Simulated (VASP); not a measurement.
**Dynamics of CsGdMnSe3 at finite temperature**

What do the atoms of CsGdMnSe3 do when heated? The start is a cell from a database of measured crystal structures.

Calculated with VASP 6.6.1; PBE, spin-polarised from a ferromagnetic start, 4f electrons in the core; plane waves and PAW (Gd_3, Cs_sv, Se, Mn).

### Step 1. Set-up

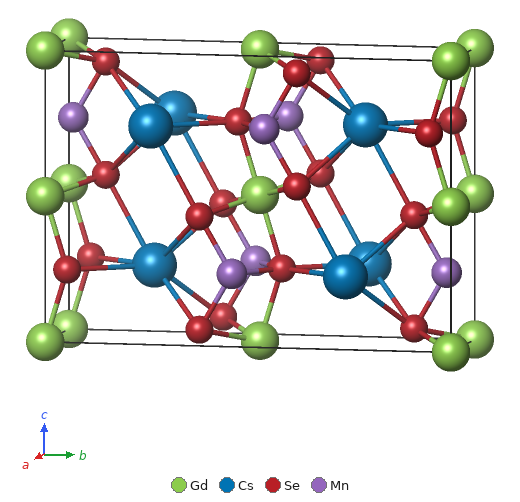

The starting structure, seen slightly off an axis (gadolinium green, caesium blue, selenium red, manganese purple). This picture shows the conventional cell, with its axes. Some periodic images of atoms are drawn too.

As a file:

```
Gd Cs Se Mn
1.0
     2.11775   -7.88050    0.00000
     2.11775    7.88050    0.00000
     0.00000    0.00000   11.13800
Gd Cs Se Mn
2 2 6 2
Cartesian
  0.0000 0.0000 0.0000
  0.0000 0.0000 5.5690
  2.1178 -3.7814 2.7845
  2.1178 3.7814 8.3535
  2.1178 7.0278 2.7845
  2.1178 -7.0278 8.3535
  2.1178 -1.8908 10.5182
  2.1178 1.8908 4.9492
  2.1178 1.8908 0.6198
  2.1178 -1.8908 6.1888
  2.1178 0.6314 2.7845
  2.1178 -0.6314 8.3535
```

### Step 2. Relax the host

First cell and atoms are relaxed at a raised cutoff, so that later runs start from this functional's own cell.

INCAR reads:

```
SYSTEM = CsGdMnSe3
PREC = Normal
ENCUT = 360
EDIFF = 1E-05
NELM = 120
ISMEAR = 0
SIGMA = 0.1
LREAL = Auto
ALGO = Normal
GGA = PE
NBANDS = 66
ISPIN = 2
MAGMOM = 0 0 0 0 0 0 0 0 0 0 4 4
LASPH = .TRUE.
LMAXMIX = 6
LORBIT = 11
LWAVE = .FALSE.
LCHARG = .FALSE.
KPAR = 4
IBRION = 2
NSW = 40
ISIF = 3
EDIFFG = -0.03
POTIM = 0.4
```

POSCAR reads:

```
CsGdMnSe3
1.0
    2.1177500000     -7.8805000000      0.0000000000
    2.1177500000      7.8805000000      0.0000000000
    0.0000000000      0.0000000000     11.1380000000
Gd Cs Se Mn
2 2 6 2
Direct
    0.0000000000      0.0000000000      0.0000000000
    0.0000000000      0.0000000000      0.5000000000
    0.7399200000      0.2600800000      0.2500000000
    0.2600800000      0.7399200000      0.7500000000
    0.0541000000      0.9459000000      0.2500000000
    0.9459000000      0.0541000000      0.7500000000
    0.6199700000      0.3800300000      0.9443500000
    0.3800300000      0.6199700000      0.4443500000
    0.3800300000      0.6199700000      0.0556500000
    0.6199700000      0.3800300000      0.5556500000
    0.4599400000      0.5400600000      0.2500000000
    0.5400600000      0.4599400000      0.7500000000
```

KPOINTS reads:

```
Automatic mesh
0
Gamma
4 4 2
0 0 0
```

PAW data sets: Gd_3, Cs_sv, Se and Mn (PBE family, release 64).

Launch:

```bash
> mpirun -np 4 vasp_std
```

The log of the run:

```text
[banner, memory and clock lines left out]
running    4 mpi-ranks, on    1 nodes
 distrk:  each k-point on    1 cores,    4 groups
 distr:  one band on    1 cores,    1 groups

 POSCAR found type information on POSCAR GdCsSeMn
 POSCAR found :  4 types and      12 ions
 LDA part: xc-table for (Slater+PW92), standard interpolation
 POSCAR, INCAR and KPOINTS ok, starting setup
 FFT: planning ... GRIDC
 FFT: planning ... GRID_SOFT
 FFT: planning ... GRID
 WAVECAR not read
 entering main loop
       N       E                     dE             d eps       ncg     rms          rms(c)
DAV:   1     0.543634678705E+03    0.54363E+03   -0.26542E+04  3696   0.849E+02
DAV:   2    -0.245710661043E+01   -0.54609E+03   -0.50973E+03  3874   0.234E+02
DAV:   3    -0.666545580917E+02   -0.64197E+02   -0.61870E+02  4968   0.873E+01
DAV:   4    -0.703600153927E+02   -0.37055E+01   -0.36716E+01  5656   0.270E+01
DAV:   5    -0.704577523592E+02   -0.97737E-01   -0.97517E-01  5096   0.314E+00    0.377E+01
DAV:   6    -0.756405720891E+02   -0.51828E+01   -0.52760E+01  5468   0.553E+01    0.552E+01
DAV:   7    -0.657265266341E+02    0.99140E+01   -0.54968E+01  5504   0.745E+01    0.235E+01
DAV:   8    -0.674599074691E+02   -0.17334E+01   -0.75850E+00  5120   0.851E+00    0.127E+01
DAV:   9    -0.665166432686E+02    0.94326E+00   -0.91355E-01  5504   0.831E+00    0.671E+00
DAV:  10    -0.661514641294E+02    0.36518E+00   -0.49944E-01  5720   0.503E+00    0.446E+00
DAV:  11    -0.660010536270E+02    0.15041E+00   -0.18972E-01  5704   0.493E+00    0.238E+00
DAV:  12    -0.659440773446E+02    0.56976E-01   -0.12067E-01  5744   0.297E+00    0.113E+00
DAV:  13    -0.659313663731E+02    0.12711E-01   -0.21705E-02  5872   0.172E+00    0.497E-01
DAV:  14    -0.659298781974E+02    0.14882E-02   -0.17340E-02  5654   0.132E+00    0.170E-01
DAV:  15    -0.659309666761E+02   -0.10885E-02   -0.46281E-03  5680   0.325E-01    0.201E-01
DAV:  16    -0.659306649512E+02    0.30172E-03   -0.56805E-04  5340   0.298E-01    0.725E-02
DAV:  17    -0.659306154975E+02    0.49454E-04   -0.48854E-04  5376   0.167E-01    0.294E-02
DAV:  18    -0.659306234468E+02   -0.79493E-05   -0.56477E-05  4400   0.343E-02
   1 F= -.65930623E+02 E0= -.65930618E+02  d E =-.659306E+02  mag=     9.9997
 curvature:   0.00 expect dE= 0.000E+00 dE for cont linesearch  0.000E+00
 trial: gam= 0.00000 g(F)=  0.615E-02 g(S)=  0.253E-01 ort = 0.000E+00 (trialstep = 0.100E+01)
 search vector abs. value=  0.314E-01
 bond charge predicted
       N       E                     dE             d eps       ncg     rms          rms(c)
DAV:   1    -0.660253587538E+02   -0.94743E-01   -0.22026E+00  4958   0.772E+00    0.229E+00
DAV:   2    -0.659712528488E+02    0.54106E-01   -0.17856E-01  5254   0.472E+00    0.213E+00
DAV:   3    -0.659609236733E+02    0.10329E-01   -0.14684E-02  5532   0.152E+00    0.520E-01
DAV:   4    -0.659542365604E+02    0.66871E-02   -0.18092E-02  5458   0.871E-01    0.325E-01
DAV:   5    -0.659525923490E+02    0.16442E-02   -0.52040E-03  5488   0.704E-01    0.211E-01
DAV:   6    -0.659525282423E+02    0.64107E-04   -0.53333E-04  5810   0.151E-01    0.154E-01
DAV:   7    -0.659525137863E+02    0.14456E-04   -0.11344E-04  5528   0.936E-02    0.912E-02
DAV:   8    -0.659525137417E+02    0.44543E-07   -0.29282E-05  4404   0.367E-02
   2 F= -.65952514E+02 E0= -.65952511E+02  d E =-.218903E-01  mag=    10.0000
[... from here on, the cycles between the ionic steps are left out ...]
   3 F= -.65956418E+02 E0= -.65956417E+02  d E =-.257949E-01  mag=    10.0000
   4 F= -.65965555E+02 E0= -.65965553E+02  d E =-.913693E-02  mag=    10.0000
   5 F= -.65969421E+02 E0= -.65969416E+02  d E =-.130023E-01  mag=    10.0000
   6 F= -.65975585E+02 E0= -.65975579E+02  d E =-.616427E-02  mag=    10.0000
   7 F= -.65978670E+02 E0= -.65978664E+02  d E =-.924950E-02  mag=     9.9999
   8 F= -.65978661E+02 E0= -.65978654E+02  d E =-.924010E-02  mag=     9.9999
   9 F= -.65979708E+02 E0= -.65979702E+02  d E =-.104766E-02  mag=     9.9999
  10 F= -.65980544E+02 E0= -.65980538E+02  d E =-.188340E-02  mag=     9.9999
  11 F= -.65981486E+02 E0= -.65981481E+02  d E =-.942046E-03  mag=    10.0000
  12 F= -.65982385E+02 E0= -.65982381E+02  d E =-.184116E-02  mag=    10.0000
  13 F= -.65983248E+02 E0= -.65983244E+02  d E =-.863147E-03  mag=    10.0000
  14 F= -.65983431E+02 E0= -.65983426E+02  d E =-.104572E-02  mag=    10.0000
  15 F= -.65983887E+02 E0= -.65983882E+02  d E =-.150145E-02  mag=    10.0000
  16 F= -.65984406E+02 E0= -.65984402E+02  d E =-.519287E-03  mag=    10.0000
  17 F= -.65985124E+02 E0= -.65985121E+02  d E =-.123722E-02  mag=    10.0000
  18 F= -.65985141E+02 E0= -.65985138E+02  d E =-.125465E-02  mag=    10.0000
  19 F= -.65985074E+02 E0= -.65985071E+02  d E =-.118689E-02  mag=    10.0000
  20 F= -.65985372E+02 E0= -.65985369E+02  d E =-.298749E-03  mag=    10.0000
 ZBRENT: can't locate minimum, use default step
 trial-energy change:   -0.000299  1 .order   -0.000326   -0.000347   -0.000305
 step:   3.4656(harm=  7.2787)  dis= 0.00681  next Energy=   -65.986530 (dE=-0.146E-02)
 bond charge predicted
       N       E                     dE             d eps       ncg     rms          rms(c)
DAV:   1    -0.659825260624E+02    0.28536E-02   -0.35645E-01  3698   0.175E+00    0.485E-01
DAV:   2    -0.659852511621E+02   -0.27251E-02   -0.14511E-02  5064   0.514E-01    0.273E-01
DAV:   3    -0.659859481867E+02   -0.69702E-03   -0.89673E-04  5316   0.175E-01    0.872E-02
DAV:   4    -0.659858806842E+02    0.67503E-04   -0.99957E-05  4612   0.324E-02    0.547E-02
DAV:   5    -0.659858420003E+02    0.38684E-04   -0.73190E-05  5096   0.278E-02    0.281E-02
DAV:   6    -0.659858369380E+02    0.50623E-05   -0.15961E-05  2940   0.150E-02
  21 F= -.65985837E+02 E0= -.65985833E+02  d E =-.763261E-03  mag=    10.0000
 curvature:  -4.89 expect dE=-0.695E-03 dE for cont linesearch -0.867E-04
 trial: gam=-0.13244 g(F)=  0.927E-04 g(S)=  0.495E-04 ort = 0.121E-03 (trialstep = 0.139E+01)
 search vector abs. value=  0.125E-03
 reached required accuracy - stopping structural energy minimisation
```

It took 15 min on 4 MPI ranks of Intel Xeon 6975P-C (Granite Rapids), shared host; peak memory 2.1 GiB; 57 min of CPU time.

Lines that name or quote the potential files are left out of all logs, and their timing lines are given in words.

OUTCAR, selected parts (step 2):

```text
ion  position               nearest neighbor table
   1  0.000  0.000  0.000-   7 2.91   9 2.91   7 2.91   9 2.91   5 2.91   6 2.91
   2  0.000  0.000  0.500-  10 2.91   8 2.91  10 2.91   8 2.91   5 2.91   6 2.91
   3  0.740  0.260  0.250-
   4  0.260  0.740  0.750-
   5  0.054  0.946  0.250-  11 2.59  11 2.59   2 2.91   1 2.91
   6  0.946  0.054  0.750-  12 2.59  12 2.59   2 2.91   1 2.91
   7  0.620  0.380  0.944-  12 2.50   1 2.91   1 2.91
   8  0.380  0.620  0.444-  11 2.50   2 2.91   2 2.91
   9  0.380  0.620  0.056-  11 2.50   1 2.91   1 2.91
  10  0.620  0.380  0.556-  12 2.50   2 2.91   2 2.91
  11  0.460  0.540  0.250-   8 2.50   9 2.50   5 2.59   5 2.59
  12  0.540  0.460  0.750-   7 2.50  10 2.50   6 2.59   6 2.59

  LATTYP: Found a base centered orthorhombic cell.
 ALAT       =     4.2355000000
 B/A-ratio  =     3.7211663322
 C/A-ratio  =     2.6296777240

 Subroutine GETGRP returns: Found  8 space group operations
 (whereof  4 operations were pure point group operations)

The static configuration has the point symmetry C_2h.
 The point group associated with its full space group is D_2h.

 Found     14 irreducible k-points:

   k-points           NKPTS =     14   k-points in BZ     NKDIM =     14   number of bands    NBANDS=     66

   dimension x,y,z NGX =    40 NGY =   40 NGZ =   54
   dimension x,y,z NGXF=    80 NGYF=   80 NGZF=  108

   ENCUT  =  360.0 eV  26.46 Ry    5.14 a.u.  12.62 12.62 17.23*2*pi/ulx,y,z

   NELECT =      86.0000    total number of electrons

 k-points in reciprocal lattice and weights: Automatic mesh
   0.00000000  0.00000000  0.00000000       0.031
   0.25000000  0.00000000  0.00000000       0.125
   0.50000000  0.00000000  0.00000000       0.062
   0.25000000  0.25000000  0.00000000       0.062
   0.50000000  0.25000000  0.00000000       0.125
  -0.25000000  0.25000000  0.00000000       0.062
   0.50000000  0.50000000  0.00000000       0.031
   0.00000000  0.00000000  0.50000000       0.031
   0.25000000  0.00000000  0.50000000       0.125
[...]
-0.25000000  0.25000000  0.50000000       0.062
   0.50000000  0.50000000  0.50000000       0.031

 average (electrostatic) potential at core
       1 -37.8568       2 -37.8568       3 -49.3092       4 -49.3092       5 -55.7906
       6 -55.7906       7 -55.3185       8 -55.3185       9 -55.3185      10 -55.3185
      11 -47.7359      12 -47.7359

 E-fermi :   2.2451

 spin component 1
 k-point     1 :       0.0000    0.0000    0.0000
  band No.  band energies     occupation
    ...
     44       1.3847      1.00000
     45       1.4469      1.00000
     46       1.8106      1.00000
     47       1.8611      1.00000
     48       2.0033      0.99969
     49       3.8475      0.00000
     50       4.0643      0.00000
     51       4.1137      0.00000
     52       4.6725      0.00000
     53       4.9941      0.00000
    ...

 k-point     2 :       0.2500    0.0000    0.0000
  band No.  band energies     occupation
    ...
     44       1.0073      1.00000
     45       1.2390      1.00000
     46       1.2952      1.00000
     47       1.4700      1.00000
     48       1.6017      1.00000
     49       4.6200      0.00000
     50       4.6331      0.00000
     51       4.6768      0.00000
     52       4.8107      0.00000
     53       5.0228      0.00000
    ...

 k-point     3 :       0.5000    0.0000    0.0000
  band No.  band energies     occupation
    ...
     44       0.8912      1.00000
     45       1.0053      1.00000
     46       1.2002      1.00000
     47       1.3964      1.00000
     48       1.5281      1.00000
     49       4.0828      0.00000
     50       4.4036      0.00000
     51       4.7564      0.00000
     52       5.0427      0.00000
     53       5.6041      0.00000
    ...

 k-point     4 :       0.2500    0.2500    0.0000
  band No.  band energies     occupation
    ...
     44       0.9113      1.00000
     45       1.0066      1.00000
     46       1.2051      1.00000
     47       1.3742      1.00000
     48       1.5270      1.00000
     49       4.0808      0.00000
     50       4.4022      0.00000
     51       4.7548      0.00000
     52       5.0590      0.00000
     53       5.6296      0.00000
    ...

 k-point     5 :       0.5000    0.2500    0.0000
  band No.  band energies     occupation
    ...
     44       1.0314      1.00000
     45       1.2913      1.00000
     46       1.4008      1.00000
     47       1.4639      1.00000
     48       1.5803      1.00000
     49       4.5770      0.00000
     50       4.6304      0.00000
     51       4.6416      0.00000
     52       4.8007      0.00000
     53       5.0312      0.00000
    ...

 k-point     6 :      -0.2500    0.2500    0.0000
  band No.  band energies     occupation
    ...
     44       1.3571      1.00000
     45       1.5032      1.00000
     46       1.5855      1.00000
     47       1.8356      1.00000
     48       1.9751      0.99993
     49       3.7888      0.00000
     50       4.0387      0.00000
     51       4.4812      0.00000
     52       4.6722      0.00000
     53       4.9574      0.00000
    ...

  Total       -0.0668920      0.0137149     -0.1035040      0.0000000      0.0000000      0.0000000
  in kB       -0.2775144      0.0568991     -0.4294067      0.0000000      0.0000000      0.0000000
  external PRESSURE =      -0.2166740 kB  Pullay stress =       0.0000000 kB

  energy-cutoff  :      360.00
  volume of cell :      386.19
      direct lattice vectors                 reciprocal lattice vectors
     2.132672391 -8.110379436 -0.000000000     0.234447636 -0.061649397  0.000000000
     2.132672391  8.110379436  0.000000000     0.234447636  0.061649397 -0.000000000
     0.000000000  0.000000000 11.163586279     0.000000000 -0.000000000  0.089576949

 POSITION                                       TOTAL-FORCE (eV/Angst)
 -----------------------------------------------------------------------------------
      0.00000     -0.00000      0.00000         0.000000      0.000000     -0.000000
      0.00000     -0.00000      5.58179         0.000000      0.000000     -0.000000
      2.13267     -3.92128      2.79090         0.000000     -0.020766     -0.000000
      2.13267      3.92128      8.37269         0.000000      0.020766      0.000000
      2.13267      7.21024      2.79090         0.000000      0.024409      0.000000
      2.13267     -7.21024      8.37269         0.000000     -0.024409     -0.000000
      2.13267     -1.87907     10.48802         0.000000     -0.002753     -0.007967
      2.13267      1.87907      4.90623         0.000000      0.002753     -0.007967
      2.13267      1.87907      0.67556         0.000000      0.002753      0.007967
      2.13267     -1.87907      6.25736         0.000000     -0.002753      0.007967
      2.13267      0.57829      2.79090         0.000000      0.005640      0.000000
      2.13267     -0.57829      8.37269         0.000000     -0.005640     -0.000000
 -----------------------------------------------------------------------------------
    total drift:                               -0.000000      0.000000      0.000000

  FREE ENERGIE OF THE ION-ELECTRON SYSTEM (eV)
  ---------------------------------------------------
  free  energy   TOTEN  =       -65.9858369380 eV

  energy  without entropy=      -65.9858290618  energy(sigma->0) =      -65.98583300

 reached required accuracy - stopping structural energy minimisation

 total charge
# of ion       s       p       d       tot
------------------------------------------
    1        0.227   6.397   1.002   7.627
    2        0.227   6.397   1.002   7.627
    3        1.844   4.707   0.030   6.581
    4        1.844   4.707   0.030   6.581
    5        1.439   2.442   0.020   3.901
    6        1.439   2.442   0.020   3.901
    7        1.443   2.428   0.016   3.887
    8        1.443   2.428   0.016   3.887
    9        1.443   2.428   0.016   3.887
   10        1.443   2.428   0.016   3.887
   11        0.270   0.268   4.912   5.449
   12        0.270   0.268   4.912   5.449
--------------------------------------------------
tot         13.332  37.337  11.993  62.662

 magnetization (x)
# of ion       s       p       d       tot
------------------------------------------
    1        0.002   0.004   0.069   0.075
    2        0.002   0.004   0.069   0.075
    3        0.001   0.002   0.002   0.005
    4        0.001   0.002   0.002   0.005
    5        0.005   0.053   0.009   0.066
    6        0.005   0.053   0.009   0.066
    7        0.002   0.048   0.004   0.055
    8        0.002   0.048   0.004   0.055
    9        0.002   0.048   0.004   0.055
   10        0.002   0.048   0.004   0.055
   11        0.040   0.053   4.034   4.127
   12        0.040   0.053   4.034   4.127
--------------------------------------------------
tot          0.103   0.415   8.246   8.764

[... 6 further parts left out ...]
```

CONTCAR:

```
CsGdMnSe3
   1.00000000000000
     2.1326723907560123   -8.1103794364088646   -0.0000000000000000
     2.1326723907560123    8.1103794364088646    0.0000000000000000
     0.0000000000000000    0.0000000000000000   11.1635862785188849
  Gd              Cs              Se              Mn
     2     2     6     2
Direct
     0.0000000000000000    0.0000000000000000    0.0000000000000000
     0.0000000000000000    0.0000000000000000    0.5000000000000000
     0.7417446610738132    0.2582553389261867    0.2500000000000000
     0.2582553389261867    0.7417446610738132    0.7500000000000000
     0.0554929158992541    0.9445070841007458    0.2500000000000000
     0.9445070841007458    0.0554929158992541    0.7500000000000000
     0.6158432388078309    0.3841567611921689    0.9394851225392711
     0.3841567611921689    0.6158432388078309    0.4394851225392708
     0.3841567611921689    0.6158432388078309    0.0605148774607292
     0.6158432388078309    0.3841567611921689    0.5605148774607289
     0.4643489224440285    0.5356510775559715    0.2500000000000000
     0.5356510775559715    0.4643489224440285    0.7500000000000000
```

The data set Gd_3 holds the 4f electrons frozen in the core, so no f bands or f moments appear. The magnetic state follows from one typed start and may not be the lowest. The gap is read on the k-mesh alone, so it is an upper bound where the band edges lie off the mesh. The data set Mn keeps the semicore shell frozen, which is cheaper and a little less accurate. The run keeps the 8 symmetry operations of its start, so it cannot find a distortion of lower symmetry.

(Part 1 of 3 ends here.)

[Lines on the potential files, build, host, timing and source positions are cut from VASP's logs without a mark.]

[Logs are printed without paths, hosts, clocks, repeated set-up lines and the standing remarks that a program may print on its own settings, such as how far it seeks lower states.]

[Hosts, paths, dates, database ids (printed as entryN), source tags and the programs' standing remarks are cut or masked in the printed files.]

[Runs that stopped without an error message from VASP are left out.]
